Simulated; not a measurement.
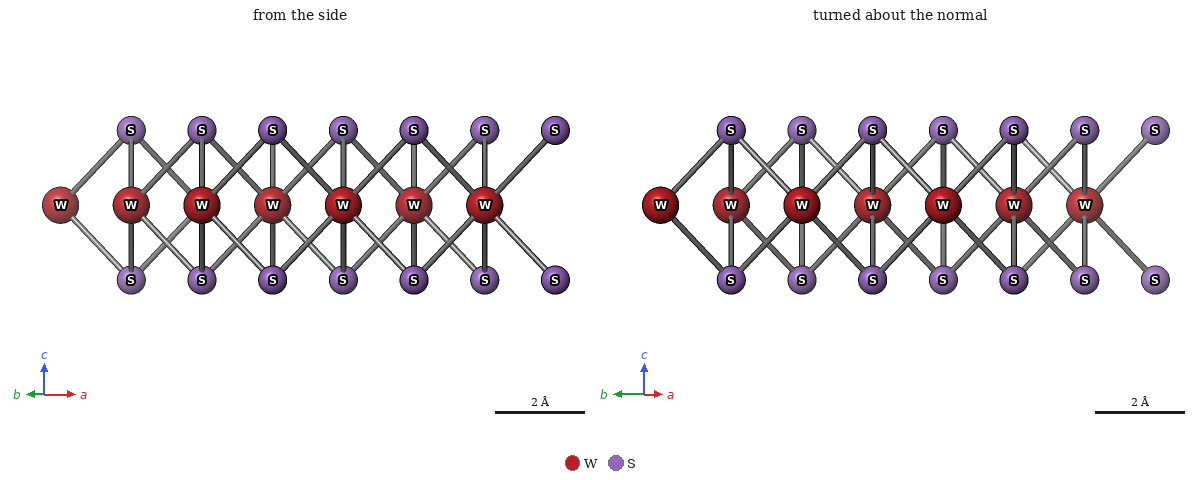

A ball-and-stick picture of a periodic sheet, seen from the side and turned about the normal. The surface normal points up in side views; the vacuum is left out. 3×3 cells are drawn in the plane, with atoms at the edges repeated.

The cell holds 1 W, 2 S.

**What is exposed at the top and at the bottom?**

The top face ends in S, the bottom face in S. The two faces are alike.

**How far apart are the outermost atoms along the normal?**

About 3.4 Å from the lowest to the highest atom.

**Count the planes and say what each contains, starting at the top.**

Three planes: S / W / S.

**How are the atoms bonded?**

The coordination shell of W holds six S in a trigonal prismatic arrangement at about 2.5 Å. S bonds to three W in a trigonal pyramidal arrangement at about 2.5 Å. Not all metal-metal contacts are counted. The bonds build WS2 layers parallel to the surface.

The initial geometry was a structure listed in the Materials Project. The cell was then strained or its atoms displaced on purpose. It was run through an electronic-structure code as a DFT input.

At this level of theory the run's own cell isn't at rest (stretched, at -6 GPa and forces up to 2.5 eV/Å), so its distances can differ from those at equilibrium, the more so the softer the solid.

Run time: the LDA single point behind this (3 atoms in its input) needed 14 s of wall time on one thread of Intel Xeon at 2.7 GHz, with a peak memory of 0.4 GiB. Launch command: `dft run input.yaml --threads 1 --pin off --max-ram 2560MiB --backend cpu --events-out ev --progress --plain --runs-dir out`. The host was shared, and the program was a development build.
